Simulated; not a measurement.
# Geometry relaxation of CH5ClSi

- system: CH5ClSi
- method: RKS PBE0-D4/def2-TZVP

Figures and captions count atoms from 1; the log counts them from 0 in places.

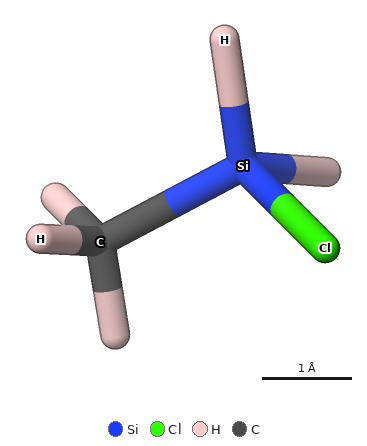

Figure 1. The structure as given in the input (stick view, seen at a tilt). Bond lengths as drawn: Cl–Si 2.06 Å, C–H 1.09 Å, C–Si 1.86 Å and H–Si 1.48 Å.

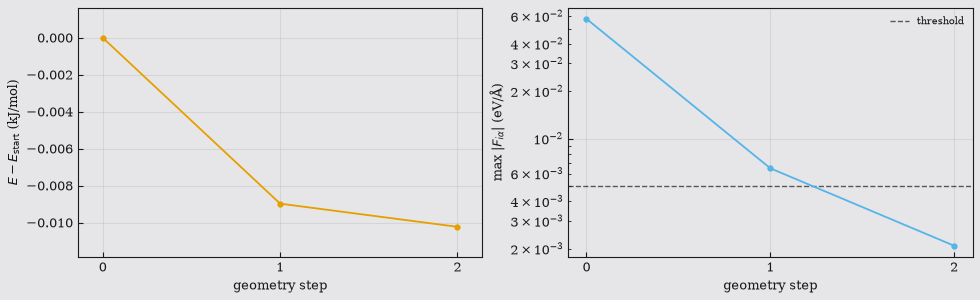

Figure 2. Progress of the relaxation, step by step (the first geometry is step 0 here and step 1 in the log). No atom moves by more than 0.005 Å after the best rigid fit. The energy falls by 0.01 kJ/mol in 2 geometry steps. Largest force component: 0.058 eV/Å at the start, 0.0021 eV/Å at the end.

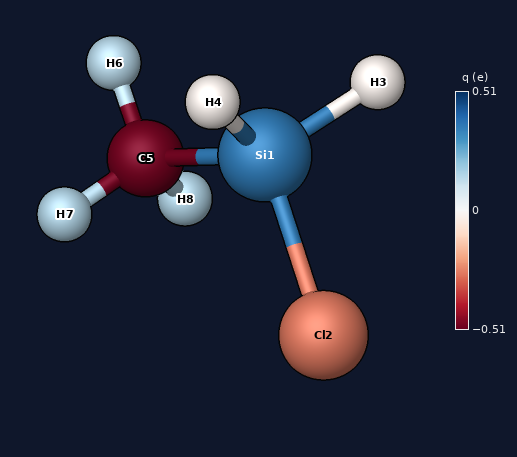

Figure 3. Mulliken charges, as the colour of each atom (ball-and-stick view, seen at a tilt; atoms are numbered from 1 in the order of the input; Mulliken charges depend strongly on the basis). By element: Si +0.36, Cl −0.27, H −0.02 to +0.15 and C −0.49 e.

These pictures come from the run below.

### The input
```yaml
crystal:
  periodic: [false, false, false]
  atoms:
    - {symbol: Si, position_ang: [0.710718, -1.554323, -0.210510]}
    - {symbol: Cl, position_ang: [2.601866, -0.941897, 0.334575]}
    - {symbol: H, position_ang: [0.817740, -2.962131, -0.665196]}
    - {symbol: H, position_ang: [0.286889, -0.704317, -1.351018]}
    - {symbol: C, position_ang: [-0.444933, -1.388168, 1.232384]}
    - {symbol: H, position_ang: [-1.452009, -1.700484, 0.942153]}
    - {symbol: H, position_ang: [-0.490647, -0.352425, 1.574082]}
    - {symbol: H, position_ang: [-0.115437, -2.013709, 2.064448]}
basis:
  gaussian: {orbitals: def2-TZVP}
hamiltonian: {xc: pbe0, dispersion: d4}
relax: {f_tol: 0.005, max_steps: 200}
```

Run as:
```bash
dft run in.yaml --threads 8 --pin off --events-out ev --progress --plain --max-ram 19148MiB
```

### The program's output
```
Functional definition: PBE0
  name "PBE0"
  cite "Adamo & Barone, J. Chem. Phys. 110, 6158 (1999) doi:10.1063/1.478522"
  cite "Perdew, Burke & Ernzerhof, Phys. Rev. Lett. 77, 3865 (1996) doi:10.1103/PhysRevLett.77.3865"
  parent pbe
  parameter a = 0.25
  parameter kappa = 0.804
  parameter beta = 0.06672455060314922
  exchange = (1 - a)*pbe_x(kappa = kappa, mu = beta*pi^2/3) + a*exact_x
  correlation = pbe_c(beta = beta)
936 factors; their error is unknown
mean field evaluation 1: about -21507.6919 eV, gradient 4.7e1 eV
mean field evaluation 2: about -21506.0370 eV, gradient 5.0e1 eV
mean field evaluation 4: about -21512.6068 eV, gradient 1.7e0 eV
mean field evaluation 8: about -21512.6125 eV, gradient 9.5e-2 eV
mean field evaluation 16: about -21512.6788 eV, gradient 7.6e-5 eV
mean field -21512.67875555 eV, -790.5763624490 hartree, gradient 7.6e-5 eV, S^2 0.000000; 0 other end points of the search recorded, 0 dependent functions left out
the calculation of the forces begins
reference -21512.67878468 eV, -790.5763635196 hartree; 21, 21 occupied and 114, 114 virtual orbitals, 936 factors
relax step   1: F+E_penalty+E_count = -21512.80210203 eV  Δ(F+E_penalty+E_count) = +0.000e0 eV  max|allowed force component| = 5.762e-2 eV/Å  Δτ_max = 0.0000 Å  (26 SCF iters, accepted)
these checks for a lower state are left out or cut short: starts, cluster_reference, orbital_swaps, neighbouring_geometries, increment
936 factors; their error is unknown
mean field -21512.67881099 eV, -790.5763644865 hartree, gradient 2.3e-5 eV, S^2 0.000000; 0 other end points of the search recorded, 0 dependent functions left out
the calculation of the forces begins
reference -21512.67884013 eV, -790.5763655574 hartree; 21, 21 occupied and 114, 114 virtual orbitals, 936 factors
relax step   2: F+E_penalty+E_count = -21512.80219495 eV  Δ(F+E_penalty+E_count) = -9.293e-5 eV  max|allowed force component| = 6.483e-3 eV/Å  Δτ_max = 0.0036 Å  (29 SCF iters, accepted)
these checks for a lower state are left out or cut short: starts, cluster_reference, orbital_swaps, neighbouring_geometries, increment
936 factors; their error is unknown
mean field -21512.67884178 eV, -790.5763656181 hartree, gradient 8.9e-6 eV, S^2 0.000000; 0 other end points of the search recorded, 0 dependent functions left out
the calculation of the forces begins
reference -21512.67887092 eV, -790.5763666890 hartree; 21, 21 occupied and 114, 114 virtual orbitals, 936 factors
relax step   3: F+E_penalty+E_count = -21512.80220791 eV  Δ(F+E_penalty+E_count) = -1.296e-5 eV  max|allowed force component| = 2.089e-3 eV/Å  Δτ_max = 0.0012 Å  (21 SCF iters, accepted)
936 factors; their error is unknown
mean field evaluation 32: about -21512.6788 eV, gradient 9.8e-6 eV
mean field -21512.67884178 eV, -790.5763656181 hartree, gradient 9.8e-6 eV, S^2 0.000000; 1 other end points of the search recorded, 0 dependent functions left out
the calculation of the forces begins
reference -21512.67887092 eV, -790.5763666890 hartree; 21, 21 occupied and 114, 114 virtual orbitals, 936 factors
Total energy: -21512.80223705 eV, -790.5809003104 hartree
Atom 0 at     0.710157    -1.554488    -0.213085 Å, force     0.001969     0.000443    -0.001554 eV/Å
Atom 1 at     2.601472    -0.944003     0.336908 Å, force    -0.000838    -0.000691    -0.000413 eV/Å
Atom 2 at     0.817325    -2.963235    -0.664811 Å, force    -0.000153     0.000709    -0.000982 eV/Å
Atom 3 at     0.286149    -0.701134    -1.349858 Å, force     0.001073    -0.000576     0.000816 eV/Å
Atom 4 at    -0.444341    -1.388229     1.231554 Å, force    -0.002089    -0.001056     0.000751 eV/Å
Atom 5 at    -1.451192    -1.703134     0.943261 Å, force    -0.000104    -0.000787     0.000841 eV/Å
Atom 6 at    -0.491671    -0.351942     1.571990 Å, force    -0.000201     0.001137    -0.000099 eV/Å
Atom 7 at    -0.113713    -2.011287     2.064960 Å, force     0.000343     0.000820     0.000639 eV/Å
Dipole moment:    -0.376957    -0.067540     0.069115 e Å
```

### Trajectory as extended XYZ (Å, eV, eV/Å), 3 frames, from step=1 to step=3
```
8
Properties=species:S:1:pos:R:3:forces:R:3 step=1 energy=-21512.80210
Si    0.7107   -1.5543   -0.2105   -0.0094   0.0023  -0.0576
Cl    2.6019   -0.9419    0.3346    0.0087   0.0014   0.0112
H     0.8177   -2.9621   -0.6652    0.0021  -0.0048   0.0113
H     0.2869   -0.7043   -1.3510    0.0007  -0.0004   0.0189
C    -0.4449   -1.3882    1.2324    0.0020  -0.0049   0.0058
H    -1.4520   -1.7005    0.9422    0.0016  -0.0038   0.0014
H    -0.4906   -0.3524    1.5741    0.0001   0.0055   0.0055
H    -0.1154   -2.0137    2.0644   -0.0057   0.0047   0.0036
8
Properties=species:S:1:pos:R:3:forces:R:3 step=2 energy=-21512.80220
Si    0.7099   -1.5545   -0.2133    0.0027   0.0010  -0.0034
Cl    2.6006   -0.9436    0.3373    0.0048   0.0015  -0.0012
H     0.8178   -2.9636   -0.6639   -0.0016   0.0023  -0.0032
H     0.2854   -0.7012   -1.3503    0.0029  -0.0047   0.0039
C    -0.4440   -1.3882    1.2315   -0.0065  -0.0027   0.0006
H    -1.4509   -1.7022    0.9426   -0.0024  -0.0012   0.0030
H    -0.4907   -0.3521    1.5725   -0.0001   0.0022   0.0004
H    -0.1139   -2.0121    2.0645    0.0001   0.0015   0.0000
8
Properties=species:S:1:pos:R:3:forces:R:3 step=3 energy=-21512.80221
Si    0.7102   -1.5545   -0.2131    0.0020   0.0004  -0.0016
Cl    2.6015   -0.9440    0.3369   -0.0008  -0.0007  -0.0004
H     0.8173   -2.9632   -0.6648   -0.0002   0.0007  -0.0010
H     0.2861   -0.7011   -1.3499    0.0011  -0.0006   0.0008
C    -0.4443   -1.3882    1.2316   -0.0021  -0.0011   0.0008
H    -1.4512   -1.7031    0.9433   -0.0001  -0.0008   0.0008
H    -0.4917   -0.3519    1.5720   -0.0002   0.0011  -0.0001
H    -0.1137   -2.0113    2.0650    0.0003   0.0008   0.0006
```

### Results in brief

| quantity | value |
| --- | --- |
| outcome | converged |
| total energy | −21512.8022 eV |
| mean-field energy | −21512.6789 eV |
| dispersion energy | −0.1234 eV |
| SCF solution under orbital rotations | stable |
| largest force (length of the vector) at the end | 0.003 eV/Å |
| dipole moment | 1.87 D |
| hardware | 8 threads of Intel Xeon @ 2.90GHz, 31 GiB of memory available, shared host |
| wall time | 2.2 s (CPU time 14 s) |
| peak memory | 0.63 GiB |
